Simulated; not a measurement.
# Geometry relaxation, with input and output: GeH4

GeH4, computed with RKS PBE0-D4/def2-TZVP.

Figures and captions count atoms from 1; the log counts them from 0 in places.

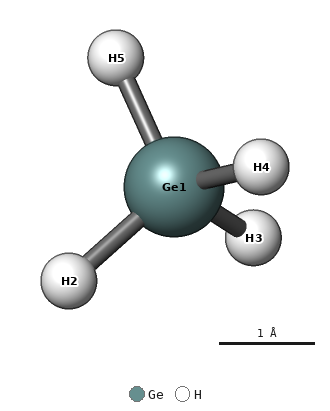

**Figure 1.** The input geometry (ball-and-stick view, seen at a tilt; atoms are numbered from 1 in the order of the input). Sticks mark near contacts. Bond lengths as drawn: Ge–H 1.53 to 1.54 Å.

**The input**
```yaml
crystal:
  periodic: [false, false, false]
  atoms:
    - {symbol: Ge, position_ang: [-0.054568, -0.045405, 1.707270]}
    - {symbol: H, position_ang: [-1.486526, -0.510777, 1.425567]}
    - {symbol: H, position_ang: [0.936504, -1.196573, 1.510774]}
    - {symbol: H, position_ang: [0.035197, 0.453536, 3.160445]}
    - {symbol: H, position_ang: [0.308884, 1.125601, 0.780626]}
basis:
  gaussian: {orbitals: def2-TZVP}
hamiltonian: {xc: pbe0, dispersion: d4}
relax: {f_tol: 0.005, max_steps: 200}
```

Machine: 4 threads of Arm Neoverse V2, 23 GiB of memory available, shared host.

Run as:
```bash
dft run in.yaml --threads 4 --pin off --events-out ev --progress --plain --max-ram 9574MiB
```

**Log**
```
Functional definition: PBE0
  name "PBE0"
  cite "Adamo & Barone, J. Chem. Phys. 110, 6158 (1999) doi:10.1063/1.478522"
  cite "Perdew, Burke & Ernzerhof, Phys. Rev. Lett. 77, 3865 (1996) doi:10.1103/PhysRevLett.77.3865"
  parent pbe
  parameter a = 0.25
  parameter kappa = 0.804
  parameter beta = 0.06672455060314922
  exchange = (1 - a)*pbe_x(kappa = kappa, mu = beta*pi^2/3) + a*exact_x
  correlation = pbe_c(beta = beta)
577 factors; their error is unknown
mean field evaluation 1: about -56575.1721 eV, gradient 1.6e1 eV
mean field evaluation 2: about -56575.3081 eV, gradient 1.4e1 eV
mean field evaluation 4: about -56575.4197 eV, gradient 3.0e-1 eV
mean field evaluation 8: about -56575.6913 eV, gradient 7.5e-4 eV
mean field -56575.69134853 eV, -2079.1183086774 hartree, gradient 1.8e-5 eV, S^2 0.000000; 0 other end points of the search recorded, 0 dependent functions left out
the calculation of the forces begins
reference -56575.69137342 eV, -2079.1183095924 hartree; 18, 18 occupied and 54, 54 virtual orbitals, 577 factors
relax step   1: F+E_penalty+E_count = -56575.72660417 eV  Δ(F+E_penalty+E_count) = +0.000e0 eV  max|allowed force component| = 1.915e-1 eV/Å  Δτ_max = 0.0000 Å  (20 SCF iters, accepted)
these checks for a lower state are left out or cut short: starts, cluster_reference, orbital_swaps, neighbouring_geometries, increment
577 factors; their error is unknown
mean field evaluation 16: about -56575.6933 eV, gradient 2.0e-5 eV
mean field -56575.69330852 eV, -2079.1183807059 hartree, gradient 4.0e-5 eV, S^2 0.000000; 0 other end points of the search recorded, 0 dependent functions left out
the calculation of the forces begins
reference -56575.69333337 eV, -2079.1183816191 hartree; 18, 18 occupied and 54, 54 virtual orbitals, 577 factors
relax step   2: F+E_penalty+E_count = -56575.72856380 eV  Δ(F+E_penalty+E_count) = -1.960e-3 eV  max|allowed force component| = 3.830e-2 eV/Å  Δτ_max = 0.0177 Å  (22 SCF iters, accepted)
these checks for a lower state are left out or cut short: starts, cluster_reference, orbital_swaps, neighbouring_geometries, increment
577 factors; their error is unknown
mean field -56575.69352810 eV, -2079.1183887753 hartree, gradient 4.1e-5 eV, S^2 0.000000; 0 other end points of the search recorded, 0 dependent functions left out
the calculation of the forces begins
reference -56575.69355296 eV, -2079.1183896889 hartree; 18, 18 occupied and 54, 54 virtual orbitals, 577 factors
relax step   3: F+E_penalty+E_count = -56575.72878350 eV  Δ(F+E_penalty+E_count) = -2.197e-4 eV  max|allowed force component| = 2.013e-3 eV/Å  Δτ_max = 0.0054 Å  (23 SCF iters, accepted)
577 factors; their error is unknown
mean field evaluation 32: about -56575.6935 eV, gradient 7.7e-4 eV
```

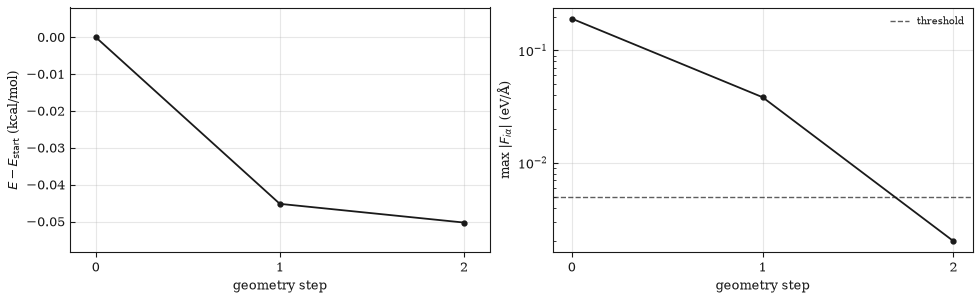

**Figure 2.** Progress of the relaxation, step by step (the first geometry is step 0 here and step 1 in the log). Over 2 geometry steps the energy falls by 0.05 kcal/mol. The largest force component goes from 0.19 to 0.002 eV/Å. The atom that moves furthest after the best rigid fit is Ge1 (0.015 Å). By element the largest moves are Ge 0.015 Å, H 0.012 Å. Among the contacts that change: Ge1–H4 1.539 → 1.534 Å. (Atoms are counted from 1 in the order of the input.)

```
mean field -56575.69352810 eV, -2079.1183887753 hartree, gradient 4.1e-5 eV, S^2 0.000000; 1 other end points of the search recorded, 0 dependent functions left out
the calculation of the forces begins
reference -56575.69355296 eV, -2079.1183896889 hartree; 18, 18 occupied and 54, 54 virtual orbitals, 577 factors
Total energy: -56575.72880836 eV, -2079.1196853010 hartree
Atom 0 at    -0.052091    -0.034672     1.716987 Å, force    -0.000066    -0.000255    -0.000253 eV/Å
Atom 1 at    -1.479534    -0.512839     1.420949 Å, force    -0.002013    -0.000556    -0.000208 eV/Å
Atom 2 at     0.929787    -1.194467     1.505642 Å, force     0.001442    -0.001553    -0.000085 eV/Å
Atom 3 at     0.033925     0.449920     3.170167 Å, force     0.000156     0.000719     0.001265 eV/Å
Atom 4 at     0.307404     1.118440     0.770936 Å, force     0.000481     0.001645    -0.000720 eV/Å
Dipole moment:     0.000010     0.000046     0.000045 e Å
```

**Trajectory as extended XYZ (Å, eV, eV/Å), 3 frames, from step=1 to step=3**
```
5
Properties=species:S:1:pos:R:3:forces:R:3 step=1 energy=-56575.72660
Ge   -0.0546   -0.0454    1.7073    0.0453   0.1915   0.1453
H    -1.4865   -0.5108    1.4256   -0.0144  -0.0355  -0.0376
H     0.9365   -1.1966    1.5108   -0.0021  -0.0391  -0.0376
H     0.0352    0.4535    3.1604   -0.0118  -0.0496  -0.0437
H     0.3089    1.1256    0.7806   -0.0171  -0.0672  -0.0265
5
Properties=species:S:1:pos:R:3:forces:R:3 step=2 energy=-56575.72856
Ge   -0.0516   -0.0327    1.7192    0.0026   0.0097  -0.0027
H    -1.4769   -0.5131    1.4195   -0.0194   0.0008   0.0066
H     0.9274   -1.1932    1.5040    0.0169  -0.0103   0.0077
H     0.0335    0.4488    3.1755    0.0009  -0.0009  -0.0383
H     0.3071    1.1165    0.7665   -0.0011   0.0006   0.0267
5
Properties=species:S:1:pos:R:3:forces:R:3 step=3 energy=-56575.72878
Ge   -0.0521   -0.0347    1.7170   -0.0001  -0.0003  -0.0003
H    -1.4795   -0.5128    1.4209   -0.0020  -0.0006  -0.0002
H     0.9298   -1.1945    1.5056    0.0014  -0.0016  -0.0001
H     0.0339    0.4499    3.1702    0.0002   0.0007   0.0013
H     0.3074    1.1184    0.7709    0.0005   0.0016  -0.0007
```

**Key numbers**

| quantity | value |
| --- | --- |
| outcome | converged |
| total energy | −56575.7288 eV |
| mean-field energy | −56575.6936 eV |
| dispersion energy | −0.0353 eV |
| SCF solution under orbital rotations | stable |
| largest force (length of the vector) at the end | 0.002 eV/Å |
| dipole moment | 0.00 D |
| wall time | 1.4 s (CPU time 4.4 s) |
| peak memory | 0.51 GiB |
